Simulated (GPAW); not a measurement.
# Angle-resolved view of monolayer T-SnS2, part 2 of 2

Aim: the bands that angle-resolved photoemission would see on monolayer T-SnS2, and the vacuum level. Spin–orbit coupling is left out of the bands unless a step names it.

GPAW 26.7.0; DFT, PBEsol, PAW datasets of GPAW, plane waves, scalar-relativistic.

So far, gap on the k-mesh (eV): step 2 (relaxing the atoms) 1.55.

**3. Layer-resolved bands, DOS and potential**

The main run: bands along the zone's path, the DOS and the planar potential.

run.py

```python
import json
import numpy as np
from ase import Atoms
from ase.parallel import paropen
from gpaw import GPAW, PW, FermiDirac, Mixer, MixerDif, setup_paths

setup_paths.insert(0, '.')
atoms = Atoms(['S', 'Sn', 'S'],
              cell=[[3.639, 0.0, 0.0], [-1.8195, 3.151466, 0.0], [0.0, 0.0, 17.934]],
              scaled_positions=[[0.333333, 0.666667, 0.582143], [0.0, 0.0, 0.5], [0.666667, 0.333333, 0.417857]],
              pbc=(True, True, True))
params = dict(mode=PW(420),
              xc='PBEsol',
              kpts={'size': (12, 12, 1), 'gamma': True},
              occupations=FermiDirac(0.02),
              nbands=-8,
              maxiter=200,
              txt='gs.txt',
              mixer=Mixer(0.05, 8, 80))
atoms.calc = calc = GPAW(**params)
atoms.get_potential_energy()
ef = calc.get_fermi_level()
nk, ns = len(calc.get_ibz_k_points()), calc.get_number_of_spins()
out = dict(free=atoms.get_potential_energy(force_consistent=True), ef=ef, nel=calc.get_number_of_electrons(), cell=atoms.cell[:], frac=atoms.get_scaled_positions(wrap=False),
           eig=[[calc.get_eigenvalues(k, s) for k in range(nk)] for s in range(ns)], forces=atoms.get_forces(apply_constraint=False))
out['v'] = calc.get_electrostatic_potential().mean(axis=(0, 1))
out['site_potential'] = calc.get_atomic_electrostatic_potentials()
dos = calc.dos(shift_fermi_level=False)
e = ef + np.arange(-30, 12, 0.05)
out['e'], out['dos'] = e - ef, dos.raw_dos(e, width=0.12)
kpts = [[0.333333, 0.333333, 0.0], [0.316667, 0.316667, 0.0], [0.3, 0.3, 0.0], [0.283333, 0.283333, 0.0], ..., [0.35, 0.3, 0.0]]  # list cut here
bands = calc.fixed_density(kpts=kpts, symmetry='off', txt='bands.txt', convergence={'bands': -2})
out['band_e'] = [[bands.get_eigenvalues(k, s) for k in range(len(kpts))] for s in range(ns)]
bands.write('bands.gpw', mode='all')
with paropen('out.json', 'w') as f:
    json.dump(out, f, default=lambda a: a.tolist())
```

Started as:

```bash
$ gpaw-setup -f PBEsol S > setup.log
$ gpaw-setup -f PBEsol Sn > setup.log
$ OMP_NUM_THREADS=1 mpirun -n 4 gpaw python run.py > run.log
```

Numbers of over 12 decimals in the logs are rounded to 6 here.

The program printed:

```text
__  _  _
 | _ |_)|_||  |
 |__||  | ||/\| - 26.7.0

units:  Angstrom and eV
cores:  4
OpenMP: True

Versions:

Paths:

Git-hashes:

OMP_NUM_THREADS: 1

Environment variables:
  GPAW_CPUPY:          False
  GPAW_DEBUG:          False
  GPAW_MPI_BACKEND:    cgpaw
  GPAW_MPI_OPTIONS:    None
  GPAW_NO_C_EXTENSION: False
  GPAW_NO_GPU_MPI:     False
  GPAW_TRACE:          False
  GPAW_USE_GPUS:       False

Input parameters:
  mode=PW(ecut=420.0),
  kpts=MonkhorstPack(size=(12, 12, 1), gamma=True),
  maxiter=200,
  mixer=Pulay(name='pulay', nmaxold=8, beta=0.05, weight=80, sigma=0.015, g_ss=None),
  nbands=-8,
  occupations=Occupations(name='fermi-dirac', width=0.02, fixmagmom=False),
  xc=XC(name='PBEsol')

Diagonalizing LCAO Hamiltonian
Converting LCAO to pw mode

         S

       Sn
            S

Atoms  # Å, Bohr magnetons
|   | symbol |         x |        y |         z |    initial magnetic moments |
|---|--------|-----------|----------|-----------|-----------------------------|
| 0 |      S | -0.000002 | 2.100978 | 10.440153 | ( 0.0000,  0.0000,  0.0000) |
| 1 |     Sn |  0.000000 | 0.000000 |  8.967000 | ( 0.0000,  0.0000,  0.0000) |
| 2 |      S |  1.819502 | 1.050488 |  7.493847 | ( 0.0000,  0.0000,  0.0000) |

Unit cell  # Å
| periodic |         x |        y |         z |   lengths |     angles |
|----------|-----------|----------|-----------|-----------|------------|
|      yes |  3.639000 | 0.000000 |  0.000000 |  3.639000 |  90.000000 |
|      yes | -1.819500 | 3.151466 |  0.000000 |  3.639000 |  90.000000 |
|      yes |  0.000000 | 0.000000 | 17.934000 | 17.934000 | 120.000003 |

Number of symmetries: 2
Symmetry operations  # r_c * U_cc + t_c -> r_c
|   | kind |            matrix            |
|---|------|------------------------------|
| 0 |  E   |  1, 0, 0,  0, 1, 0,  0, 0, 1 |
| 1 |  i   | -1, 0, 0,  0,-1, 0,  0, 0,-1 |

BZ-sampling:
  Number of BZ points: 144
  Number of IBZ points: 74

  Monkhorst-Pack size: [12, 12, 1]
  Monkhorst-Pack shift: [0.041667, 0.041667, 0.0]

K-points  # in reciprocal-cell coordinates
|     |                                coordinates |     weight |
|-----|--------------------------------------------|------------|
|   0 | ( -0.00000000,  -0.00000000,   0.00000000) | 0.00694444 |
|   1 | ( -0.00000000,   0.08333333,   0.00000000) | 0.01388889 |
|   2 | ( -0.00000000,   0.16666667,   0.00000000) | 0.01388889 |
|   3 | ( -0.00000000,   0.25000000,   0.00000000) | 0.01388889 |
|   4 | ( -0.00000000,   0.33333333,   0.00000000) | 0.01388889 |
|   5 | ( -0.00000000,   0.41666667,   0.00000000) | 0.01388889 |
|   6 | ( -0.00000000,   0.50000000,   0.00000000) | 0.00694444 |
|   7 | (  0.08333333,  -0.41666667,   0.00000000) | 0.01388889 |
|   8 | (  0.08333333,  -0.33333333,   0.00000000) | 0.01388889 |
|   9 | (  0.08333333,  -0.25000000,   0.00000000) | 0.01388889 |
| ... |                                            |            |
|  73 | (  0.50000000,   0.50000000,   0.00000000) | 0.00694444 |

Plane wave coefficients: 4062
Cutoff: 420.0 eV

Spin-components: 1 (collinear spins)
Bands:           21
Projectors:      16
Spin-degeneracy: 2
Datatype:        complex128

  Storage: CPU
  Wave functions: 97_541_472 bytes (24_385_368 per core)
  Projectors: 106_831_136 bytes (26_707_784 per core)

Parallelization:
  kpt:    4
  domain: 1
  band:   1

Density:
  Valence electrons: 26.0
  Components: 1
  Grid points: [18 18 90]
  Charge: 0.0  # |e|

Potential:
  Grid points: [18 18 90]

species:
  S:
    name:    Sulfur
    Z:       16.0
    valence: 6
    core:    10
    charge:  0.0  # [|e|]
    compensation charges:
      type: gauss
      rc: 0.24  # [Å]
      lmax: 2
    cutoffs:
      filter: 1.77  # [Å]
      core: 1.66  # [Å]
    projectors
    | kind |    occ | energy [eV] | rcut [Å] |
    |------|--------|-------------|----------|
    |   3s |  2.000 |     -17.192 |    0.974 |
    |   3p |  4.000 |      -6.978 |    0.979 |
    |    s |        |      10.020 |    0.974 |
    |    p |        |      20.234 |    0.979 |
    |    d |        |       0.000 |    0.900 |

    Using partial waves for S as LCAO basis

  Sn:
    name:    Tin
    Z:       50.0
    valence: 14
    core:    36
    charge:  0.0  # [|e|]
    compensation charges:
      type: gauss
      rc: 0.38  # [Å]
      lmax: 2
    cutoffs:
      filter: 2.23  # [Å]
      core: 2.35  # [Å]
    projectors
    | kind |    occ | energy [eV] | rcut [Å] |
    |------|--------|-------------|----------|
    |   5s |  2.000 |     -10.584 |    1.201 |
    |   5p |  2.000 |      -3.711 |    1.270 |
    |   4d | 10.000 |     -25.798 |    1.185 |
    |    s |        |      16.628 |    1.201 |
    |    p |        |      23.501 |    1.270 |
    |    d |        |       1.413 |    1.185 |

    Using partial waves for Sn as LCAO basis

Reference energy: -189616.302005  # eV

eigensolver:
  PPCG
  Converge bands: occupied
  niter=2

density mixing:
  Pulay-Mixer
  Linear mixing parameters: 0.05
  Old densities: 8
  Fourier metric: weight=80, sigma=0.015

occupation numbers:
  Fermi-Dirac:
    width: 0.0200  # eV

poisson solver:
  ecut: 3360.0  # eV

xc functional:
  name: PBEsol with 2 nearest neighbor stencil

Initialization done in: 1.166 s

convergence criteria:
- Maximum [total energy] change in last 3 cyles: 0.0005 eV / valence electron
- Maximum integral of absolute [dens]ity change: 0.0001 electrons / valence electron
- Maximum integral of absolute [eigenst]ate change: 4e-08 eV^2 / valence electron
maximum number of iterations: 200

SCF iterations
|iter     |     time |      energy | eigst |  dens |
|---------|----------|-------------|-------|-------|
|iter:   1|       0s |  -14.772861 | +0.16 |       |
|iter:   2|       2s |  -14.698403 | -1.52 | -1.16 |
|iter:   3|       5s |  -14.390702 | -1.88 | -1.20 |
|iter:   4|       8s |  -14.362751 | -2.46 | -1.45 |
|iter:   5|      10s |  -14.345968 | -2.57 | -1.59 |
|iter:   6|      12s |  -14.355229 | -2.73 | -1.93 |
|iter:   7|      15s |  -14.341918 | -3.08 | -2.05 |
|iter:   8|      17s |  -14.341979 | -4.60 | -3.00 |
|iter:   9|      20s |  -14.341986c| -5.29 | -3.06 |
|iter:  10|      23s |  -14.341968c| -5.64 | -3.34 |
|iter:  11|      25s |  -14.341972c| -6.49 | -3.79 |
|iter:  12|      28s |  -14.341972c| -7.48c| -4.25c|

Converged in 12 steps
SCF loop duration: 30.265 s (2.522 s/step)
Energy contributions relative to reference atoms: (reference = -189616.302005)

Energy contributions:
  Kinetic:          20.413214
  Coulomb:         -18.862252
  Zero:              0.057775
  External:          0.000000
  Xc:              -15.950709
  Entropy:          -0.000000
  Spinorbit:         0.000000
  ----------------------------
  Free energy:     -14.341972
  Extrapolated:    -14.341972

dipole moment: (-6.060279, -10.496709, 0.000014)  # |e|*Ang

Fermi level: -2.089
Eigenvalues  # (at kpt = [-0.000, -0.000, 0.000])
| band index |      eig [eV] | occ [0-2] |
|------------|---------------|-----------|
|          0 |       -23.758 |     2.000 |
|        ... |               |           |
|          5 |       -16.648 |     2.000 |
|          6 |       -14.815 |     2.000 |
|          7 |        -8.020 |     2.000 |
|          8 |        -3.968 |     2.000 |
|          9 |        -3.550 |     2.000 |
|         10 |        -3.550 |     2.000 |
|         11 |        -3.144 |     2.000 |
|         12 |        -3.144 |     2.000 |
|         13 |        -0.559 |     0.000 |
|         14 |         0.695 |     0.000 |
|         15 |         2.356 |     0.000 |
|         16 |         2.356 |     0.000 |
|         17 |         3.302 |     0.000 |
|         18 |         3.462 |     0.000 |
|         19 |         4.350 |     0.000 |
|         20 |         5.605 |     0.000 |

Gap: 1.548 eV
Transition (v -> c):
  (s=0, k=22, n=12, [0.17, -0.17, 0.00]) -> (s=0, k=6, n=13, [-0.00, 0.50, 0.00])
Direct/indirect transitions are different
Direct gap: 1.816 eV
Transition at: (s=0, k=6, n=12, [-0.00, 0.50, 0.00])

Forces  # eV/Ang
|        x |        y |        z |
|----------|----------|----------|
| -0.00002 |  0.00001 |  0.02369 |  # S    0
|  0.00000 |  0.00000 |  0.00000 |  # Sn   1
|  0.00002 | -0.00001 | -0.02369 |  # S    2

Force computation time: 0.160  # s
```

Elapsed: 59 s, on 4 MPI ranks of Arm Neoverse V2, shared host.

This step gave:

```
free energy                                                         : -14.34 eV
Fermi energy                                                        : -2.089 eV
gap on the k-mesh                                                   : 1.548 eV
ionisation potential, upper face                                    : 6.754 eV
upper vacuum level less the lowest empty level (Kohn–Sham affinity) : 5.207 eV
ionisation potential, lower face                                    : 6.754 eV
```

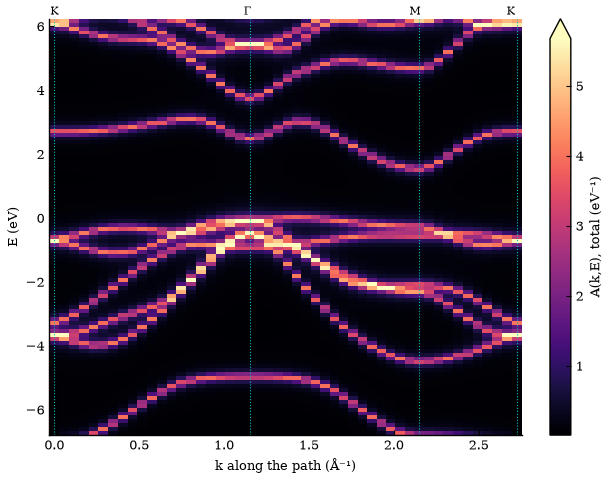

A(k,E), total over k along the path and E. Zero: valence-band maximum.

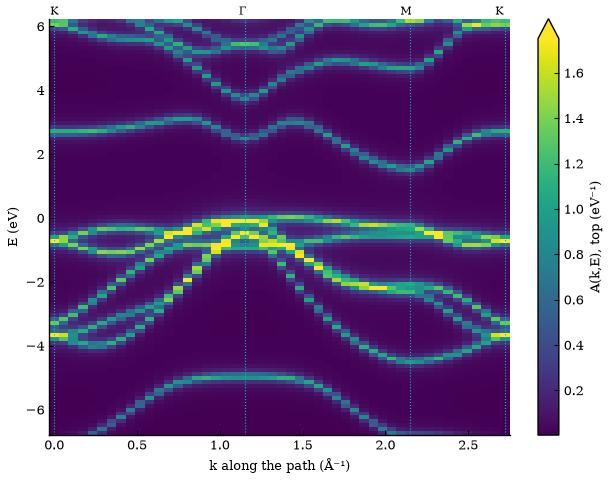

A(k,E), top over k along the path and E. Zero: valence-band maximum.

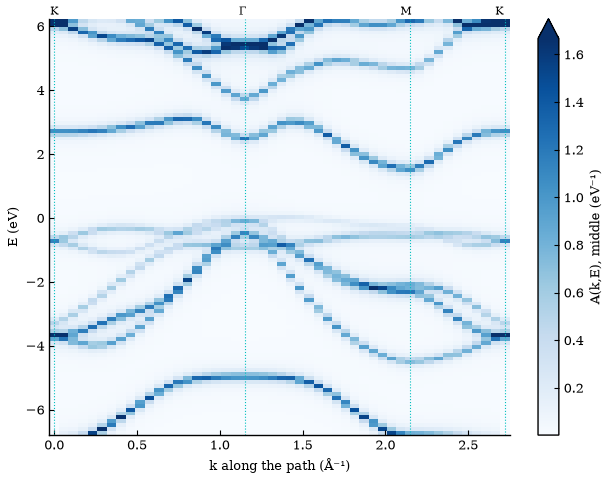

A(k,E), middle over k along the path and E. Zero: valence-band maximum.

Peaks of A(k,E) at the labelled points: for each region the eleven nearest the zero at most, each over 6 % of that point's highest, and the highest may be left out; weight and spread sum the levels within three half widths or 0.3 eV, so near peaks share levels. Peaks of the spectral function, the first 40 of 60 rows:

```csv
point,weight on,E (eV),A (1/eV),weight near the peak,rms spread of levels (eV)
K,total,-3.67,8.028,2,0
K,total,-3.27,4.275,1,0
K,total,-0.69,7.958,2,0
K,total,2.71,3.984,1,0
K,total,6.11,7.961,2,0
K,top,-3.67,2.198,0.545,0
K,top,-3.27,1.406,0.333,0
K,top,-0.69,2.733,0.687,0
K,top,2.71,1.249,0.314,0
K,top,6.11,2.056,0.516,0
K,middle,-3.67,2.289,0.577,0
K,middle,-3.27,0.497,0.103,0
K,middle,-0.69,1.208,0.303,0
K,middle,2.71,1.201,0.302,0
K,middle,6.11,2.941,0.739,0
Γ,total,-4.97,3.943,1,0
Γ,total,-0.91,4.34,1,0
Γ,total,-0.49,8.404,2,0
Γ,total,-0.09,8.285,2,0
Γ,total,2.49,3.959,1,0
Γ,total,3.75,4.022,1,0
Γ,total,5.41,7.99,2,0
Γ,top,-4.97,1.18,0.299,0
Γ,top,-0.91,1.366,0.314,0
Γ,top,-0.49,2.708,0.642,0
Γ,top,-0.09,2.937,0.712,0
Γ,top,2.49,0.826,0.208,0
Γ,top,3.75,0.934,0.232,0
Γ,top,5.41,1.405,0.35,0
Γ,middle,-4.97,1.343,0.341,0
Γ,middle,-0.91,0.752,0.176,0
Γ,middle,-0.49,1.288,0.31,0
Γ,middle,-0.09,0.846,0.199,0
Γ,middle,2.49,1.231,0.312,0
Γ,middle,3.75,1.015,0.252,0
Γ,middle,5.41,3.718,0.937,0
M,total,-4.47,3.956,1,0
M,total,-2.31,4.512,2,0.101
M,total,-2.11,4.55,2,0.101
M,total,-0.53,4.302,2,0.135
```

From the valence-band maximum. The planar mean, electrostatic potential by z:

```csv
z (Å),"planar mean, electrostatic potential (eV)"
0,6.75
1,6.75
2,6.75
3,6.75
4,6.75
5,6.74
6,6.38
7,-1.29
8,-5.07
9,-15.6
10,-5.87
11,0.0546
12,6.45
13,6.74
14,6.75
15,6.75
16,6.75
17,6.75
```

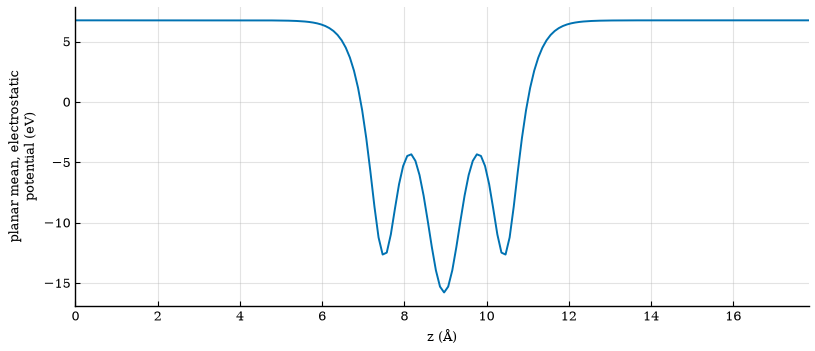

Planar mean, electrostatic potential, plotted against z.

The DOS has structure finer than the step of the table below, so its rows give means over 1 eV, whole bins alone (the curve runs from -22.1 to 7.02 eV). Peaks (eV: height): -20.7: 37.8, -11.0: 5.17, -0.4: 6.05, 6.2: 6.26.

Table of DOS by E, zero at the valence-band maximum; means over each step:

```csv
E (eV),DOS (states/eV/cell)
-21,9.14
-20,0.856
-19,0
-18,0
-17,0
-16,0
-15,0
-14,0.0636
-13,0.697
-12,1.25
-11,1.99
-10,0
-9,0
-8,0
-7,0.792
-6,0.695
-5,0.550
-4,1.40
-3,1.53
-2,2.19
-1,2.72
0,2.13
1,0.0162
2,0.779
3,1.20
4,0.106
5,1.38
6,3.61
```

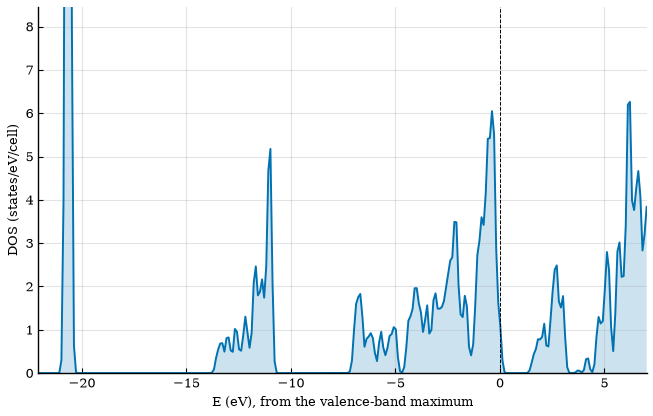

DOS against E. The peaks of deep states run off the scale.

Electrostatic potential energy averaged over the atom's compensation charge by atom:

```csv
atom,electrostatic potential energy averaged over the atom's compensation charge (eV)
S1,-189
Sn2,-106
S3,-189
```

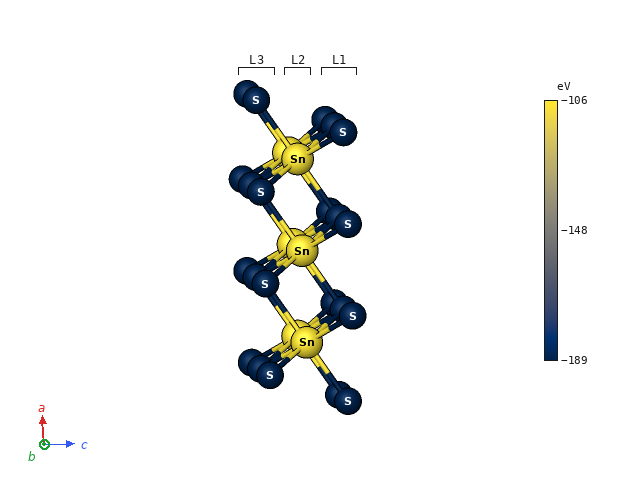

Atoms coloured by electrostatic potential energy averaged over the atom's compensation charge. 2×1×1 cells are drawn. Some periodic images of atoms are drawn too.

States with weight above 0.08 nearest the zero at K of the zone, within the window kept, -7.0 to 6.2 eV (levels that the program groups as degenerate share a row):

```csv
E (eV),"weight, total","weight, top","weight, middle"
-3.68,2.00,0.55,0.58
-3.27,1.00,0.33,0.10
-0.69,2.00,0.69,0.30
2.71,1.00,0.31,0.30
6.11,2.00,0.52,0.74
```

States with weight above 0.08 nearest the zero at Γ of the zone, within the window kept, -7.0 to 6.2 eV (levels that the program groups as degenerate share a row):

```csv
E (eV),"weight, total","weight, top","weight, middle"
-4.96,1.00,0.30,0.34
-0.91,1.00,0.31,0.18
-0.49,2.00,0.64,0.31
-0.09,2.00,0.71,0.20
2.50,1.00,0.21,0.31
3.75,1.00,0.23,0.25
5.42,2.00,0.35,0.94
```

States with weight above 0.08 nearest the zero at M of the zone, within the window kept, -7.0 to 6.2 eV (levels that the program groups as degenerate share a row):

```csv
E (eV),"weight, total","weight, top","weight, middle"
-6.81,1.00,0.19,0.41
-4.48,1.00,0.29,0.22
-2.31,1.00,0.26,0.27
-2.10,1.00,0.32,0.24
-0.54,1.00,0.32,0.19
-0.27,1.00,0.39,0.05
1.55,1.00,0.26,0.33
4.69,1.00,0.27,0.20
6.18,1.00,0.30,0.25
```

The largest force component on a free atom is 0.024 eV/Å, so the atoms are at rest for these settings too.

**4. Summary of results**

- ionisation potential: 6.75 eV
- electron affinity (Kohn–Sham): 5.21 eV

The valence top of monolayer T-SnS2 lies 6.75 eV below the vacuum and the lowest empty level 5.21 eV. The gap on the path is indirect, from a point between Γ and M to M. The in-plane lattice is the parent's, not this functional's own, and band edges are sensitive to such strain. Spin–orbit coupling is left out, which matters for the heavy atoms here. The affinity uses the Kohn–Sham gap, which is too small, so the true affinity is lower and the true ionisation potential usually higher.

[Logs are printed without paths, hosts, clocks, repeated set-up lines and the standing remarks that a program may print on its own settings, such as how far it seeks lower states.]

[Hosts, paths, dates, database ids (printed as entryN), source tags and the programs' standing remarks are cut or masked in the printed files.]

[Maps of the electrostatic potential energy from the unnamed code leave out the sawtooth potential of an applied field or a dipole correction, so their vacuum need not be flat; work functions include it.]
